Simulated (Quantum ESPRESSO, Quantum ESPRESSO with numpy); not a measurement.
## BAs: polar coupling, polarons and model mobilities

Aim: how strongly do carriers in BAs couple to the lattice, and what mobility can be expected?

Main program and level: Quantum ESPRESSO 7.5; DFT LDA, scalar-relativistic, plane waves, PseudoDojo norm-conserving pseudopotentials.

**What experiment says.**

“Optical properties of cubic boron arsenide” (2019, arxiv:1911.04914) reports for BAs, zinc blende, by spectroscopic ellipsometry (CVT-grown opaque bulk crystals, 300 K): band gap (direct gap from square of absorption coefficient, average of two …) about 4.12 eV [Extrapolated from square of absorption coefficient from ellipsometry; average of two …].

Most raw output is cut from this account.

## 1. The structure

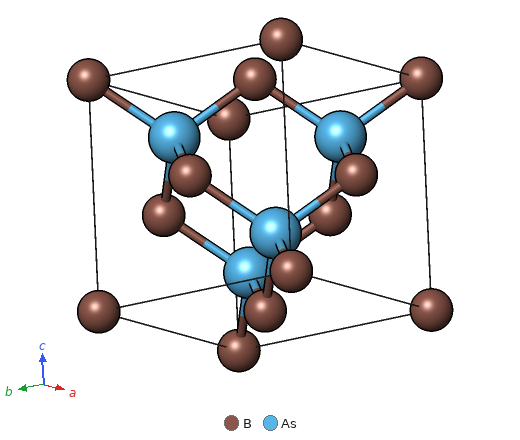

The cell as given, from a free direction (boron brown, arsenic blue). This picture shows the conventional cell, with its axes. Bonds to atoms that aren't drawn are left out. Some periodic images of atoms are drawn too.

## 2. Ground state

The self-consistent density of the unstrained cell, on which its band runs build.

scf.in reads:

```
 &control
    calculation='scf',
    prefix='x',
    outdir='./tmp',
    pseudo_dir='./pseudo',
    tprnfor=.true.,
    tstress=.true.,
 /
 &system
    ibrav=0,
    nat=2,
    ntyp=2,
    ecutwfc=80.0,
    occupations='fixed',
    nbnd=11,
 /
 &electrons
    conv_thr=1.0d-12,
    mixing_beta=0.7,
    electron_maxstep=100,
 /
ATOMIC_SPECIES
 B      10.8100  B.upf
 As     74.9216  As.upf
CELL_PARAMETERS angstrom
     0.000000000    2.388500000    2.388500000
     2.388500000    0.000000000    2.388500000
     2.388500000    2.388500000    0.000000000
ATOMIC_POSITIONS crystal
 B      0.000000000   0.000000000   0.000000000
 As     0.750000000   0.750000000   0.750000000
K_POINTS automatic
 10 10 10 0 0 0
```

Launch:

```sh
OMP_NUM_THREADS=1 mpirun -n 8 pw.x -nk 8 -in scf.in > scf.out
```

Run time: 4.4 s. Hardware: 8 MPI ranks of Arm Neoverse V1, shared host; peak memory 0.08 GiB; 35 s of CPU time.

Numbers from this step:

```
free energy                  : -2964.2742 eV
energy per atom              : -1482.1371 eV
volume per atom              : 13.63 Å³
pressure                     : -4.177 GPa
gap on the ground-state mesh : 1.140 eV
```

At this level the gap is 1.14 eV on the k-mesh of the self-consistent run, which can miss the band edges.

## 3. Effective masses

The curvature is taken from levels at small steps around each extremum, in 13 directions and at two step lengths.

bands.in reads:

```
 &control
  verbosity = 'high'
    calculation='bands',
    prefix='x',
    outdir='./tmp',
    pseudo_dir='./pseudo',
 /
 &system
  nbnd = 17
    ibrav=0,
    nat=2,
    ntyp=2,
    ecutwfc=80.0,
    occupations='fixed',
 /
 &electrons
  diago_full_acc = .true.
  diago_thr_init = 1.0d-9
    conv_thr=1.0d-12,
    mixing_beta=0.7,
    electron_maxstep=100,
 /
ATOMIC_SPECIES
 B      10.8100  B.upf
 As     74.9216  As.upf
CELL_PARAMETERS angstrom
     0.000000000    2.388500000    2.388500000
     2.388500000    0.000000000    2.388500000
     2.388500000    2.388500000    0.000000000
ATOMIC_POSITIONS crystal
 B      0.000000000   0.000000000   0.000000000
 As     0.750000000   0.750000000   0.750000000
K_POINTS crystal
 106
   0.000000000  0.400200968  0.400200968 1
   0.000000000  0.415406631  0.415406631 1
   0.015205663  0.400200968  0.415406631 1
   0.015205663  0.415406631  0.400200968 1
   0.010752028  0.410952995  0.421705023 1
  -0.010752028  0.410952995  0.400200968 1
   0.010752028  0.421705023  0.410952995 1
  -0.010752028  0.400200968  0.410952995 1
      [... 98 more points cut here ...]
```

Launch:

```sh
OMP_NUM_THREADS=1 mpirun -n 8 pw.x -nk 8 -in bands.in > bands.out
```

Elapsed: 7.4 s, on 8 MPI ranks; peak memory 0.09 GiB; 58 s of CPU time.

Numbers from this step:

* gap: 1.140 eV
* least direct gap at the extrema: 3.265 eV

Principal masses from central differences at 0.008 and 0.03 1/Å; none where several bands meet, where no mass tensor could be fitted or where the gap at the point is too small for a parabola; 0.04 and 0.08 1/Å away from Γ, extrapolated to zero step, since the plane-wave count jumps with k. Band extrema:

```tsv
band	point	k1	k2	k3	valleys in the zone	degeneracy	E - E_VBM (eV)	direct gap there (eV)	m1 (m_e)	m2 (m_e)	m3 (m_e)	DOS mass of one valley (m_e)	conductivity mass (m_e)	non-parabolicity (1/eV)
conduction	Γ-X 0.80	0	0.4002	0.4002	6	1	1.14	4.984	0.214	0.214	1.12	0.372	0.293	-
valence	Γ	0	0	0	1	3	0	3.265	-	-	-	-	-	-
```

The refined gap is 1.140 eV, within a few meV of the value on the ground-state mesh. The valence top is threefold here, which spin–orbit coupling would split.

## 4. Deformation potentials

Levels of different cells share no zero. Differences between bands need none; single edges are taken against the potential at the nuclei and a deep semicore band.

This step: DFT LDA, scalar-relativistic, plane waves, PseudoDojo norm-conserving pseudopotentials (Quantum ESPRESSO with numpy post-processing).

Numbers from this step:

```yaml
bulk_modulus: 130.5 GPa
conduction_volume_potential: -0.712 eV, from the deepest semicore band
valence_volume_potential: -1.556 eV, from the deepest semicore band
c11: 269.4 GPa
c12: 60.8 GPa
c44: 147.4 GPa
shear_deformation_potential_b: -3.227 eV (Bir-Pikus, valence band at Γ)
shear_deformation_potential_d: -4.298 eV (Bir-Pikus, valence band at Γ)
u_of_the_delta_valleys: 13.00 eV, Herring-Vogt Xi_u of that conduction valley
effective_acoustic_potentials: 8.25, 6.95 eV, electrons and holes, as the scattering model takes them: the volume part, with a shear part where a uniaxial potential or b and d were obtained; below cubic symmetry the r.m.s. over the strain directions that were run, each counted once
volume_deformation_potential_of_the_gap: 0.844 eV, dE_gap/dlnV
pressure_coefficient_of_the_gap: -6.5 meV/GPa
```

Central differences at +-0.01; hydro per unit volume strain; trig: xy = yz = xz; mean over a degenerate set; potential at the nuclei: smooth potential under a Gaussian of 0.2 Å, mean over atoms; neither reference gives absolute potentials. Deformation, by row:

```tsv
strain	band	point	kx (Å⁻¹)	ky (Å⁻¹)	kz (Å⁻¹)	dE/d(strain), from the electrostatic potential at the nuclei (eV)	the same from the deepest semicore band (eV)	lowest branch less the mean (eV)	highest branch less the mean (eV)
hydro	conduction	Γ-X 0.80	1.053	0	0	1.697	-0.712	-	-
hydro	valence	Γ	0	0	0	0.853	-1.556	0	0
zz	conduction	Γ-X 0.80	1.053	0	0	-2.631	-5.043	-	-
zz	conduction	Γ-X 0.80	0	0	1.053	10.37	7.954	-	-
zz	valence	Γ	0	0	0	0.857	-1.554	-6.455	3.227
trig	conduction	Γ-X 0.80	1.053	0	0	0.195	0.2	-	-
trig	valence	Γ	0	0	0	0.013	0.018	-14.89	7.444
```

One per cent more volume, by uniform scaling, moves the gap of 1.14 eV by +8 meV.

## 5. Zone-centre phonons and dielectric response

Polar scattering is set by the two dielectric constants and the longitudinal optical modes, which linear response at the zone centre gives.

This step: DFT LDA, scalar-relativistic, plane waves, PseudoDojo norm-conserving pseudopotentials (Quantum ESPRESSO 7.5).

ph.in reads:

```
phonons
 &inputph
    prefix='x',
    outdir='./tmp',
    fildyn='g.dyn',
    tr2_ph=1.0d-16,
    epsil=.true.,
 /
0.000000000 0.000000000 0.000000000
```

scf.in is that of step 2.

Launch:

```sh
OMP_NUM_THREADS=1 mpirun -n 8 ph.x -nk 8 -in ph.in > ph.out
```

Elapsed: 70 s, on 8 MPI ranks; peak memory 0.22 GiB.

Numbers from this step:

| Property | Result |
| --- | --- |
| Γ frequencies | 4.66, 4.66, 4.66, 680.7, 680.7, 680.7 cm⁻¹ (negative: imaginary), no sum rule, no LO-TO term |
| Γ symmetry | T_2 G_15 P_4 I+R, T_2 G_15 P_4 I+R, T_2 G_15 P_4 I+R, T_2 G_15 P_4 I+R, T_2 G_15 P_4 I+R, T_2 G_15 P_4 I+R |

ε∞:

```
9.84 0.00 0.00
0.00 9.84 0.00
0.00 0.00 9.84
```

Born charge (rows field, columns displacement), before the sum rule (e), principal values of the symmetric part by kind of site:

```tsv
atom	atoms with these values	low	middle	high	mean
B1	1	-0.4665	-0.4665	-0.4665	-0.4665
As2	1	0.4443	0.4443	0.4443	0.4443
```

In full for As2:

```
0.4443 0.0000 0.0000
0.0000 0.4443 0.0000
0.0000 0.0000 0.4443
```

Normalised displacements of the dynamical-matrix file; no sum rule. The modes at Γ (shares of kinetic energy by element, %):

```tsv
mode	frequency (cm⁻¹)	symmetry	B %	As %
1	4.7	T_2 G_15 P_4 I+R	13	87
2	4.7	T_2 G_15 P_4 I+R	13	87
3	4.7	T_2 G_15 P_4 I+R	13	87
4	680.7	T_2 G_15 P_4 I+R	87	13
5	680.7	T_2 G_15 P_4 I+R	87	13
6	680.7	T_2 G_15 P_4 I+R	87	13
```

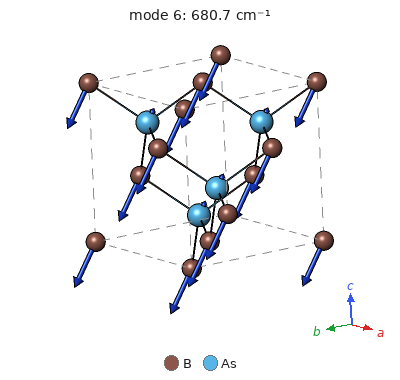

Displacement patterns of mode 6 at Γ; arrows are exaggerated. Bonds to atoms that aren't drawn are left out. Some periodic images of atoms are drawn too.

## 6. Modes, infrared intensities and the static constant

The dynamical matrix is diagonalised with the sum rule, and the modes' dipoles give the ionic part of the static constant.

dynmat.in reads:

```
 &input
    fildyn='g.dyn',
    asr='simple',
    fileig='dynmat.eig',
    lperm=.true.,
 /
```

Launch:

```sh
dynmat.x -in dynmat.in > dynmat.out
```

Elapsed: 0.45 s, on 1 thread; peak memory 0.22 GiB.

Numbers from this step:

* frequencies: 0, 0, 0, 680.6, 680.6, 680.6 cm⁻¹

Unit eigenvectors of the mass-weighted matrix after the sum rule; no LO-TO term. Modes at Γ, with each element's share of the kinetic energy:

```tsv
mode	frequency (cm⁻¹)	symmetry	B %	As %
1	0.0	T_2 G_15 P_4 I+R	13	87
2	0.0	T_2 G_15 P_4 I+R	13	87
3	0.0	T_2 G_15 P_4 I+R	13	87
4	680.6	T_2 G_15 P_4 I+R	87	13
5	680.6	T_2 G_15 P_4 I+R	87	13
6	680.6	T_2 G_15 P_4 I+R	87	13
```

Each mode apart, no LO-TO term. Infrared lines, with heights relative to the strongest:

```tsv
position (cm⁻¹)	lines merged	label	IR intensity, relative
681	3	T_2 G_15 P_4 I+R	100
```

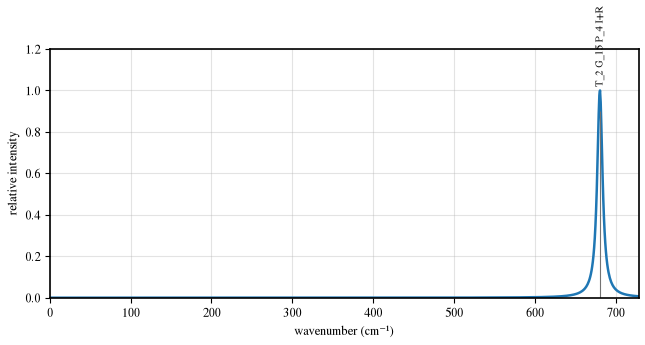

The infrared spectrum, broadened with Lorentzians of width 8 cm⁻¹; bars mark the lines.

ε₀ (ions relaxed, fixed cell):

```
9.92 0.00 0.00
0.00 9.92 0.00
0.00 0.00 9.92
```

## 7. Zone-centre modes with the field of longitudinal waves

dynmat.in reads:

```
 &input
    fildyn='g.dyn',
    asr='simple',
    fileig='dynmat.eig',
    q(1)=1.0,
    q(2)=0.0,
    q(3)=0.0,
 /
```

Launch:

```sh
dynmat.x -in dynmat.in > dynmat.out
```

Run time: 0.45 s. Hardware: 1 thread; peak memory 0.22 GiB.

Numbers from this step:

```yaml
frequencies: 0, 0, 0, 680.6, 680.6, 683.6 cm⁻¹
```

## 8. Polaron and mobility models

The masses and dielectric data now enter closed formulas: Feynman's polaron for polar coupling, and, with the potentials and the stiffness, relaxation times for acoustic, polar and impurity scattering.

This step: DFT LDA, scalar-relativistic, plane waves, PseudoDojo norm-conserving pseudopotentials (Quantum ESPRESSO with numpy post-processing).

Numbers from this step:

* electron hydrogenic level: 40.6 meV, effective-mass donor or acceptor, conductivity mass and static constant
* electron bohr radius: 17.9 Å
* hole hydrogenic level: 38.6 meV, effective-mass donor or acceptor, conductivity mass and static constant
* hole bohr radius: 18.8 Å
* Fröhlich estimate of the gap shift: -1.2 meV, zero-point, weak-coupling estimate
* Wannier exciton binding: 20.1, 19.8 meV, with eps_inf and with eps_static

Parabolic valleys; elastic rates added, polar scattering with in-scattering (Rode's ladder). Electrons at 300 K, model:

```tsv
n = N_ionised (cm^-3)	mobility (cm²/Vs)	|S| (uV/K)	conductivity (S/cm)	power factor (uW/cm K²)
1.00e15	3620	1075	0.58	0.67
1.00e16	2980	893	4.78	3.81
1.00e17	1790	727	28.7	15.2
1.00e18	744	565	119	38
1.00e19	342	363	547	72.3
1.00e20	252	149	4040	90.2
```

Parabolic valleys; elastic rates added, polar scattering with in-scattering (Rode's ladder). Holes at 300 K, model:

```tsv
n = N_ionised (cm^-3)	mobility (cm²/Vs)	|S| (uV/K)	conductivity (S/cm)	power factor (uW/cm K²)
1.00e15	4670	1025	0.749	0.786
1.00e16	3760	844	6.03	4.29
1.00e17	2140	680	34.3	15.8
1.00e18	835	518	134	35.9
1.00e19	353	320	565	57.8
1.00e20	196	125	3130	48.8
```

Isotropic Froehlich model, one effective LO mode; binding, v, w, mass and radius near 0 K, while the mobility takes v and w at 300 K. Polarons, by row:

```tsv
carrier	Froehlich alpha	alpha hw (meV)	Feynman binding energy (meV)	v	w	model mass v²/w² (band masses)	radius (Å)	Hellwarth mobility at 300 K (cm²/Vs)
electron	0.00678	0.574	0.577	2.95	2.95	1	345	33400
hole	0.00702	0.595	0.598	2.95	2.95	1	327	33900
```

300 K, model. Mobility against carriers; values in cm²/Vs:

```tsv
carriers (cm^-3)	electron, mobility	hole, mobility
1.0e15	3620	4670
1.0e16	2980	3760
1.0e17	1790	2140
1.0e18	744	835
1.0e19	342	353
1.0e20	252	196
```

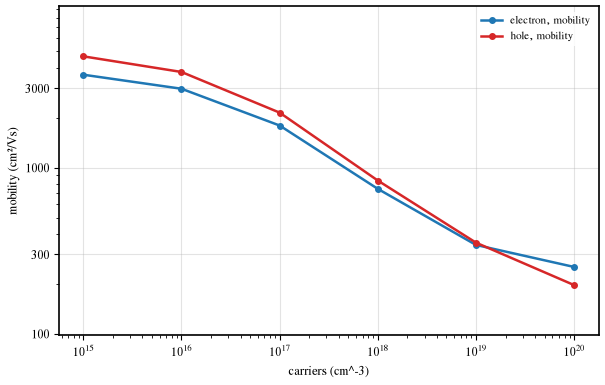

Mobility against carriers.

Models at n = N_ionised = 1e16 cm^-3; no intervalley or optical deformation scattering. Table of electron mobility by temperature; values in cm²/Vs:

```tsv
temperature (K)	Hellwarth polaron	acoustic	polar optical	impurity	total
100	9.1e6	21300	7.3e7	12800	6060
150	5.0e5	11600	2.8e6	20300	5420
200	1.2e5	7540	5.4e5	28600	4470
300	33400	4100	93600	46800	2980
400	17800	2670	36200	66900	2090
500	12300	1910	19900	88500	1560
700	7980	1150	10100	1.4e5	977
```

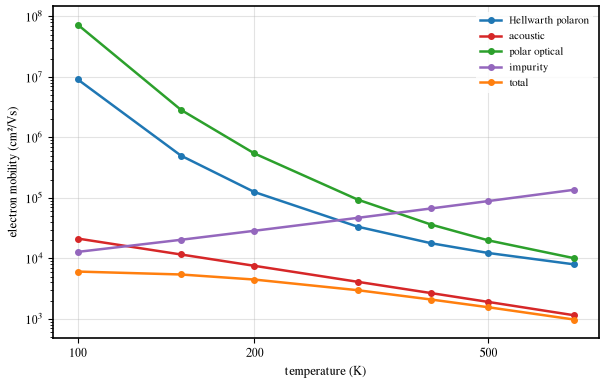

Electron mobility, plotted against temperature.

Models at n = N_ionised = 1e16 cm^-3; no intervalley or optical deformation scattering. Hole mobility against temperature; values in cm²/Vs:

```tsv
temperature (K)	Hellwarth polaron	acoustic	polar optical	impurity	total
100	9.2e6	28300	7.4e7	13700	7110
150	5.1e5	15400	2.9e6	21900	6580
200	1.3e5	10000	5.5e5	30800	5540
300	33900	5450	95000	50500	3760
400	18100	3540	36700	72200	2650
500	12500	2530	20200	95600	1980
700	8100	1530	10200	1.5e5	1250
```

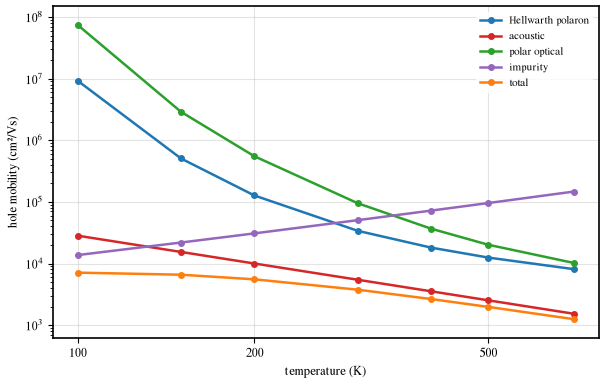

Hole mobility, plotted against temperature.

Formulas: α = (e²/4πε₀ħ)(1/ε∞ − 1/ε₀)√(m/2ħω) with the density-of-states mass of one valley; Feynman's variational v and w at temperature (Ōsaka), with Hellwarth's mobility on the conductivity mass; acoustic rate ∝ D² kT g(E)/C; Brooks–Herring impurities; elastic rates added at each energy, and the polar term solved with its in-scattering on Rode's ladder of energies E ± ħω; hydrogenic level 13.6 eV · m/ε₀² on the conductivity mass. The relaxation-time rows were computed again from the same inputs, since a first pass had left out the in-scattering and read low.

The models took:

| Item | Value |
| --- | --- |
| masses from | DFT LDA, scalar-relativistic, plane waves, PseudoDojo norm-conserving pseudopotentials  |
| coupling from | DFT LDA, scalar-relativistic, plane waves, PseudoDojo norm-conserving pseudopotentials  |
| ε∞ | 9.836  |
| ε static | 9.922  |
| LO energy | 84.76 meV, effective (Hellwarth-Biaggio B) |
| longitudinal modulus | 303.9 GPa |
| potential reference | deepest semicore band  |
| electron DOS mass | 0.372 m_e, one valley and band |
| electron conductivity mass | 0.293 m_e |
| electron valleys or bands | 6  |
| electron deformation potential | 8.25 eV (0.5 at least) |
| hole DOS mass | 0.4 m_e, one valley and band |
| hole conductivity mass | 0.279 m_e |
| hole valleys or bands | 3  |
| hole deformation potential | 6.95 eV (0.5 at least) |

## 9. What came out

* electron polaron: α = 0.00678, binding 0.577 meV, Hellwarth mobility (polar modes) 33400 cm²/Vs at 300 K
* hole polaron: α = 0.00702, binding 0.598 meV, Hellwarth mobility (polar modes) 33900 cm²/Vs at 300 K
* electron mobility, model, 300 K, 1e17 cm⁻³: 1790 cm²/Vs
* hole mobility, model, 300 K, 1e17 cm⁻³: 2140 cm²/Vs
* electron hydrogenic level: 40.6 meV, effective-mass donor or acceptor, conductivity mass and static constant
* electron bohr radius: 17.9 Å
* hole hydrogenic level: 38.6 meV, effective-mass donor or acceptor, conductivity mass and static constant
* hole bohr radius: 18.8 Å
* Fröhlich estimate of the gap shift: -1.2 meV, zero-point, weak-coupling estimate
* Wannier exciton binding: 20.1, 19.8 meV, with eps_inf and with eps_static

The relaxation-time mobilities include in-scattering, computed again from the inputs after a first pass without it. Both carriers couple weakly to the polar modes (α under 1), and a band picture holds. Two models stand side by side: the polaron model dresses the carrier and counts polar modes alone, while the relaxation-time model keeps the bare mass and adds acoustic and impurity scattering, so their mobilities need not agree. Hellwarth's formula also reads low where kT is well under the phonon energy, by about 3kT/2ħω. For electrons at 300 K and 1e16 cm⁻³ the acoustic scattering limits the model's mobility. For holes at 300 K and 1e16 cm⁻³ the acoustic scattering limits the model's mobility. These are closed-form models on parabolic, isotropic bands, good for trends. They leave out intervalley, optical deformation and piezoelectric scattering, so where polar coupling is weak the mobilities can be several times too high, for holes up to ten times. Semilocal functionals usually give gaps that are too small, and light masses that are too light along with them. Spin–orbit coupling is left out, which can shift and split bands of the heavier elements.

Calculation against experiment:

| quantity | measured | LDA PseudoDojo norm-conserving, Quantum ESPRESSO |
| --- | --- | --- |
| band gap (direct gap) (eV) | 4.12 | 3.26 (-0.86 eV) |

Measured values from arxiv:1911.04914 (2019).

Verdict: The band gap is off by -0.86 eV: a clear miss. Local and semilocal functionals usually give gaps below the measured ones. An optical gap can lie under the band gap by the exciton's binding. Zero-point and thermal motion shift the measured gap.

[Launcher and loader lines and one remark on files are left out of these logs.]

[Logs are printed without paths, hosts, clocks, repeated set-up lines and the standing remarks that a program may print on its own settings, such as how far it seeks lower states.]

[Hosts, paths, dates, database ids (printed as entryN), source tags and the programs' standing remarks are cut or masked in the printed files.]
